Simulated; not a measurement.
## Geometry relaxation of MgO (part 1 of 2)

MgO (Fm-3m, 2 atoms in the cell), computed with DFT PBE, scalar-relativistic, plane waves, PAW, no spin polarisation.

The structure derives from an entry of the Crystallography Open Database. It belongs to a series of runs on one base structure; here: relaxed at 8 GPa. Figures and captions count atoms from 1; the log counts them from 0 in places.

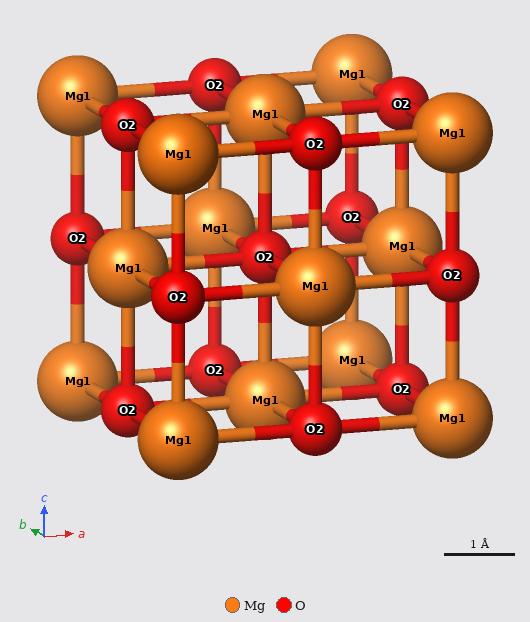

Figure 1. The structure as given in the input (ball-and-stick view of the cell 4 times as large as that of the calculation, set on its symmetry axes, seen slightly off an axis; atoms are numbered from 1 in the order of the input).

Key numbers:

```tsv
quantity	value
outcome	converged
space group (tolerance 0.01 Å)	Fm-3m (225)
electrons treated	16
free energy	−2494.1172 eV
Fermi energy	8.373 eV
gap on the k-point mesh	4.93 eV
pressure	8.00 GPa
final volume	18.33 Å³
largest force (length of the vector) at the end	under 0.001 eV/Å
final cell	a = 2.960 Å, b = 2.960 Å, c = 2.960 Å, α = 60.00°, β = 60.00°, γ = 60.00°
hardware	1 thread of Intel Xeon (Granite Rapids), 32 GiB of memory available, shared host
wall time	2.9 s
peak memory	0.3 GiB
```

The cell was relaxed to the target pressure of the input; what is minimised is then the enthalpy E + pV.

The input:
```yaml
crystal:
  lattice:
    - [0.0, 2.1132307038, 2.1132307038]
    - [2.1132307038, 0.0, 2.1132307038]
    - [2.1132307038, 2.1132307038, 0.0]
  atoms:
    - { symbol: Mg, position: [0.0, 0.0, 0.0] }
    - { symbol: O, position: [0.5, 0.5, 0.5] }
basis:
  ecutwfc: 420
kpoints:
  mp_grid: { grid: [10, 10, 10] }
hamiltonian:
  xc: pbe
scf:
  occupations: { method: fixed }
output:
  forces: true
  stress: true
  eigenvalues: true
relax:
  adjacent_minimum: "off"
  f_tol: 0.001
  max_steps: 60
  cell: { stress_tol: 0.02, p_target: 8.0 }
```

Launched with:
```bash
dft run input.yaml --threads 1 --pin off --max-ram 3072MiB --backend cpu --events-out ev --progress --plain --runs-dir out
```

The program's output:
```
Engine: dft, x86_64-unknown-linux-gnu
Pseudopotentials: kind: paw
Pseudopotential: Mg, paw, valence charge 10, recommended cutoff 420 eV (normal), Mg.paw
Pseudopotential: O, paw, valence charge 6, recommended cutoff 420 eV (normal), O.paw
Functional definition: PBE
  parameter kappa = 0.804
  parameter beta = 0.06672455060314922
  exchange = pbe_x(kappa = kappa, mu = beta*pi^2/3)
  correlation = pbe_c(beta = beta)
Crystal: 2 atoms, lattice volume = 18.874 Å³
Basis set: ecut = 420 eV, 339 PW (Γ), exchange–correlation on 40×40×40 points (8 copies of the dense FFT grid, shifted against one another)
Bands: 12, of which v1, the nominal top of the filled ones, is band 8 counted from 1 (7 counted from 0)
Symmetry: 48 space group operations
Space group: Fm-3m (ITA 225), of the structure as read, at distance tolerance 2.7e-5 Å
k-points: 47 of 1000
Non-local potential: Mg, projectors of the file, l = 0: 3, l = 1: 2, l = 2: 1
Non-local potential: O, projectors of the file, l = 0: 2, l = 1: 2, l = 2: 1
PAW form: soft (Blöchl's): semilocal exchange-correlation on the pseudo side does not see the compensation charge
PAW one-centre angular grid: Mg, 110 points (default); XC on 64 Gauss nodes
PAW one-centre angular grid: O, 110 points (default); XC on 64 Gauss nodes
Initial density: superposition of atomic densities (neutral atoms: chi_scale 0, normalization atom), corrected by the library's trained network
Initial wavefunctions: pseudopotential atomic-orbital guess
Functional: x = pbe(κ = 0.804, μ = 0.2195149727645171), c = pbe(β = 0.06672455060314922)
SCF iter   1: F=—  HF=-2494.135492 eV  |F-HF|=—  |Δ(HF+E_count)|=         —  Δρ=5.43e-4  dr2=8.74e-6  ethr=1.77e-3  ⟨swp⟩=4.6  Hψ=2948  notcnv=0  defer=78
preconditioner: auto → none  [insulator: Δε(μ)=4.644 eV  Ē_g=18.423 eV  n_scr=8 (ndim 8)  ℏωp=24.2 eV  f_vac=0.000  ε∞_Penn≈2.7]
SCF iter   2: F=—  HF=-2494.135489 eV  |F-HF|=—  |Δ(HF+E_count)|=   2.66e-6  Δρ=3.77e-4  dr2=1.29e-5  ethr=5.46e-8  ⟨swp⟩=2.6  Hψ=1457  notcnv=0  defer=91
SCF iter   3: F=—  HF=-2494.135507 eV  |F-HF|=—  |Δ(HF+E_count)|=   1.80e-5  Δρ=1.86e-4  dr2=9.34e-7  ethr=5.46e-8  ⟨swp⟩=2.0  Hψ=740  notcnv=0  defer=92
SCF iter   4: F=—  HF=-2494.135526 eV  |F-HF|=—  |Δ(HF+E_count)|=   1.91e-5  Δρ=5.85e-5  dr2=3.00e-7  ethr=5.84e-9  ⟨swp⟩=2.4  Hψ=871  notcnv=0  defer=92
iter 5 did not close the SCF: its close was put off for the readings that it lacked (scf_convergence_deferred on its scf_iter line)
SCF iter   5: F=-2494.135527 eV  HF=-2494.135527 eV  |F-HF|=3.85e-8  |Δ(HF+E_count)|=   5.31e-7  Δρ=1.98e-5  dr2=4.82e-8  ethr=1.88e-9  ⟨swp⟩=2.2  Hψ=704  notcnv=0  defer=92
SCF iter   6: F=-2494.135527 eV  HF=-2494.135527 eV  |F-HF|=5.96e-11  |Δ(HF+E_count)|=   1.22e-8  Δρ=5.12e-7  dr2=8.45e-12  ethr=3.01e-10  ⟨swp⟩=5.9  Hψ=2702  notcnv=0
SCF 1 converged in 6 iterations: F = -2494.135527 eV  dr2 = 8.45e-12
  greatest PAW one-centre occupation: 1.000 electrons in one spin orbital (limit 2), on the Mg atom at site 0 (counted from 0), in its partial waves of l = 0
relax step   1: F+E_penalty+E_count = -2494.13552693 eV  Δ(F+E_penalty+E_count) = +0.000e0 eV  max|allowed force component| = 1.014e-29 eV/Å  Δτ_max = 0.0000 Å  P = +2.997 GPa  Ω = 18.874 Å³  (6 SCF iters, dr2 threshold 1.00e-7 eV, accepted)
Crystal: 2 atoms, lattice volume = 18.618 Å³
Initial density: handed on by an earlier stage of this run
Initial wavefunctions: those handed on with the density
iter 1 solved again at ethr=1.88e-6 eV; its pass at ethr=3.10e-3 eV (dr2=3.01e-4 eV) is discarded
SCF iter   1: F=—  HF=-2494.129923 eV  |F-HF|=—  |Δ(HF+E_count)|=         —  Δρ=1.43e-3  dr2=2.97e-4  ethr=1.88e-6  ⟨swp⟩=2.1  Hψ=3347  notcnv=0  defer=78
preconditioner: auto → none  [insulator: Δε(μ)=4.781 eV  Ē_g=18.586 eV  n_scr=8 (ndim 8)  ℏωp=24.3 eV  f_vac=0.000  ε∞_Penn≈2.7]
SCF iter   2: F=—  HF=-2494.129852 eV  |F-HF|=—  |Δ(HF+E_count)|=   7.07e-5  Δρ=6.41e-4  dr2=4.60e-5  ethr=1.86e-6  ⟨swp⟩=2.0  Hψ=838  notcnv=0  defer=79
SCF iter   3: F=—  HF=-2494.129835 eV  |F-HF|=—  |Δ(HF+E_count)|=   1.73e-5  Δρ=2.22e-4  dr2=5.94e-6  ethr=2.88e-7  ⟨swp⟩=2.0  Hψ=714  notcnv=0  defer=5
SCF iter   4: F=—  HF=-2494.129836 eV  |F-HF|=—  |Δ(HF+E_count)|=   7.38e-7  Δρ=6.01e-5  dr2=4.18e-7  ethr=3.71e-8  ⟨swp⟩=2.0  Hψ=711  notcnv=0  defer=24
SCF iter   5: F=-2494.129836 eV  HF=-2494.129836 eV  |F-HF|=6.55e-9  |Δ(HF+E_count)|=   1.81e-7  Δρ=8.46e-6  dr2=7.93e-9  ethr=1.25e-9  ⟨swp⟩=6.0  Hψ=2995  notcnv=0
SCF 2 converged in 5 iterations: F = -2494.129836 eV  dr2 = 7.93e-9
relax step   2: F+E_penalty+E_count = -2494.12983603 eV  Δ(F+E_penalty+E_count) = +5.691e-3 eV  max|allowed force component| = 7.494e-30 eV/Å  Δτ_max = 0.0000 Å  P = +5.361 GPa  Ω = 18.618 Å³  energy of the carried Pulay correction = +9.751e-4 eV  (5 SCF iters, dr2 threshold 2.00e-7 eV, accepted)
Crystal: 2 atoms, lattice volume = 18.340 Å³
iter 1 solved again at ethr=2.40e-6 eV; its pass at ethr=3.10e-3 eV (dr2=3.84e-4 eV) is discarded
SCF iter   1: F=—  HF=-2494.119363 eV  |F-HF|=—  |Δ(HF+E_count)|=         —  Δρ=1.63e-3  dr2=3.82e-4  ethr=2.40e-6  ⟨swp⟩=2.1  Hψ=3336  notcnv=0  defer=82
preconditioner: auto → none  [insulator: Δε(μ)=4.930 eV  Ē_g=18.762 eV  n_scr=8 (ndim 8)  ℏωp=24.5 eV  f_vac=0.000  ε∞_Penn≈2.7]
SCF iter   2: F=—  HF=-2494.119271 eV  |F-HF|=—  |Δ(HF+E_count)|=   9.16e-5  Δρ=7.24e-4  dr2=5.70e-5  ethr=2.39e-6  ⟨swp⟩=2.0  Hψ=838  notcnv=0  defer=81
SCF iter   3: F=—  HF=-2494.119253 eV  |F-HF|=—  |Δ(HF+E_count)|=   1.83e-5  Δρ=2.46e-4  dr2=7.09e-6  ethr=3.56e-7  ⟨swp⟩=2.0  Hψ=741  notcnv=0  defer=19
SCF iter   4: F=—  HF=-2494.119254 eV  |F-HF|=—  |Δ(HF+E_count)|=   9.41e-7  Δρ=6.52e-5  dr2=4.79e-7  ethr=4.43e-8  ⟨swp⟩=2.0  Hψ=714  notcnv=0  defer=44
SCF iter   5: F=-2494.119254 eV  HF=-2494.119254 eV  |F-HF|=8.41e-9  |Δ(HF+E_count)|=   2.15e-7  Δρ=9.19e-6  dr2=8.78e-9  ethr=1.25e-9  ⟨swp⟩=6.0  Hψ=2981  notcnv=0
SCF 3 converged in 5 iterations: F = -2494.119254 eV  dr2 = 8.78e-9
relax step   3: F+E_penalty+E_count = -2494.11925402 eV  Δ(F+E_penalty+E_count) = +1.058e-2 eV  max|allowed force component| = 2.524e-29 eV/Å  Δτ_max = 0.0000 Å  P = +8.099 GPa  Ω = 18.340 Å³  energy of the carried Pulay correction = +2.048e-3 eV  (5 SCF iters, dr2 threshold 2.00e-7 eV, accepted)
Crystal: 2 atoms, lattice volume = 18.350 Å³
iter 1 solved again at ethr=3.40e-9 eV; its pass at ethr=3.10e-3 eV (dr2=5.45e-7 eV) is discarded
SCF iter   1: F=—  HF=-2494.119715 eV  |F-HF|=—  |Δ(HF+E_count)|=         —  Δρ=6.24e-5  dr2=5.11e-7  ethr=3.40e-9  ⟨swp⟩=2.2  Hψ=3234  notcnv=0
preconditioner: auto → none  [insulator: Δε(μ)=4.919 eV  Ē_g=18.749 eV  n_scr=8 (ndim 8)  ℏωp=24.5 eV  f_vac=0.000  ε∞_Penn≈2.7]
SCF iter   2: F=—  HF=-2494.119713 eV  |F-HF|=—  |Δ(HF+E_count)|=   1.38e-6  Δρ=2.90e-5  dr2=1.10e-7  ethr=3.19e-9  ⟨swp⟩=3.0  Hψ=940  notcnv=0
SCF iter   3: F=-2494.119713 eV  HF=-2494.119713 eV  |F-HF|=3.53e-9  |Δ(HF+E_count)|=   3.84e-8  Δρ=6.21e-6  dr2=4.70e-9  ethr=1.53e-10  ⟨swp⟩=5.3  Hψ=2589  notcnv=0
SCF 4 converged in 3 iterations: F = -2494.119713 eV  dr2 = 4.70e-9
relax step   4: F+E_penalty+E_count = -2494.11971321 eV  Δ(F+E_penalty+E_count) = -4.592e-4 eV  max|allowed force component| = 5.785e-30 eV/Å  Δτ_max = 0.0000 Å  P = +7.999 GPa  Ω = 18.350 Å³  energy of the carried Pulay correction = +2.010e-3 eV  (3 SCF iters, dr2 threshold 2.45e-8 eV, accepted)
Initial wavefunctions: pseudopotential atomic-orbital guess (no wavefunctions were taken with the density)
iter 1 solved again at ethr=3.76e-8 eV; its pass at ethr=3.10e-3 eV (dr2=6.02e-6 eV) is discarded
SCF iter   1: F=—  HF=-2494.118037 eV  |F-HF|=—  |Δ(HF+E_count)|=         —  Δρ=2.26e-4  dr2=1.40e-6  ethr=3.76e-8  ⟨swp⟩=3.6  Hψ=4634  notcnv=0  defer=90
preconditioner: auto → none  [insulator: Δε(μ)=4.919 eV  Ē_g=18.750 eV  n_scr=8 (ndim 8)  ℏωp=24.5 eV  f_vac=0.000  ε∞_Penn≈2.7]
SCF iter   2: F=—  HF=-2494.118038 eV  |F-HF|=—  |Δ(HF+E_count)|=   8.83e-7  Δρ=1.06e-4  dr2=5.12e-7  ethr=8.73e-9  ⟨swp⟩=2.0  Hψ=752  notcnv=0  defer=64
SCF iter   3: F=—  HF=-2494.118038 eV  |F-HF|=—  |Δ(HF+E_count)|=   4.70e-7  Δρ=5.18e-5  dr2=8.79e-8  ethr=3.20e-9  ⟨swp⟩=2.0  Hψ=693  notcnv=0  defer=64
SCF iter   4: F=—  HF=-2494.118038 eV  |F-HF|=—  |Δ(HF+E_count)|=   1.32e-7  Δρ=3.55e-6  dr2=7.99e-10  ethr=5.49e-10  ⟨swp⟩=2.0  Hψ=752  notcnv=0  defer=64
SCF iter   5: F=—  HF=-2494.118038 eV  |F-HF|=—  |Δ(HF+E_count)|=   1.17e-9  Δρ=7.76e-7  dr2=6.55e-11  ethr=4.99e-12  ⟨swp⟩=2.0  Hψ=755  notcnv=0  defer=64
SCF iter   6: F=-2494.118038 eV  HF=-2494.118038 eV  |F-HF|=9.09e-13  |Δ(HF+E_count)|=  5.91e-12  Δρ=1.33e-7  dr2=1.30e-12  ethr=1.00e-12  ⟨swp⟩=6.6  Hψ=3025  notcnv=0
SCF 5 converged in 6 iterations: F = -2494.118038 eV  dr2 = 1.30e-12
relax step   5: F+E_penalty+E_count = -2494.11803839 eV  Δ(F+E_penalty+E_count) = +1.675e-3 eV  max|allowed force component| = 3.501e-30 eV/Å  Δτ_max = 0.0000 Å  P = +7.811 GPa  Ω = 18.350 Å³  stress off target by 1.89e-1 GPa  SCF on the basis re-selected at this cell (its energy is not comparable with the rows above)  (6 SCF iters)
basis re-selected at this cell: Δ(F+E_penalty+E_count) = +1.675e-3 eV, ΔP = -0.188 GPa vs the last step (what re-selecting the basis moved, of the pressure what is left beyond the Pulay correction that the steps carried, after the strain that the cell walked since its last selection, with what the two solves' SCF thresholds leave and, on support functions, any second-order correction that the steps lacked; it is no measure of the basis error at this ecutwfc). This SCF's stress stands 1.89e-1 GPa from its target on what of the cell is left free (relax.cell.stress_tol is 2.00e-2 GPa) and its largest allowed force component is 3.50e-30 eV/Å (relax.f_tol is 1.00e-3 eV/Å): not within both, so this SCF does not close the relaxation
Crystal: 2 atoms, lattice volume = 18.331 Å³
iter 1 solved again at ethr=1.13e-8 eV; its pass at ethr=3.10e-3 eV (dr2=1.80e-6 eV) is discarded
SCF iter   1: F=—  HF=-2494.117189 eV  |F-HF|=—  |Δ(HF+E_count)|=         —  Δρ=1.11e-4  dr2=1.75e-6  ethr=1.13e-8  ⟨swp⟩=2.2  Hψ=3252  notcnv=0
SCF iter   2: F=—  HF=-2494.117186 eV  |F-HF|=—  |Δ(HF+E_count)|=   2.71e-6  Δρ=4.55e-5  dr2=2.16e-7  ethr=1.09e-8  ⟨swp⟩=3.0  Hψ=940  notcnv=0
SCF iter   3: F=-2494.117186 eV  HF=-2494.117186 eV  |F-HF|=1.24e-9  |Δ(HF+E_count)|=   5.53e-8  Δρ=1.67e-5  dr2=3.11e-8  ethr=5.61e-10  ⟨swp⟩=5.1  Hψ=2687  notcnv=0
SCF 6 converged in 3 iterations: F = -2494.117186 eV  dr2 = 3.11e-8
```
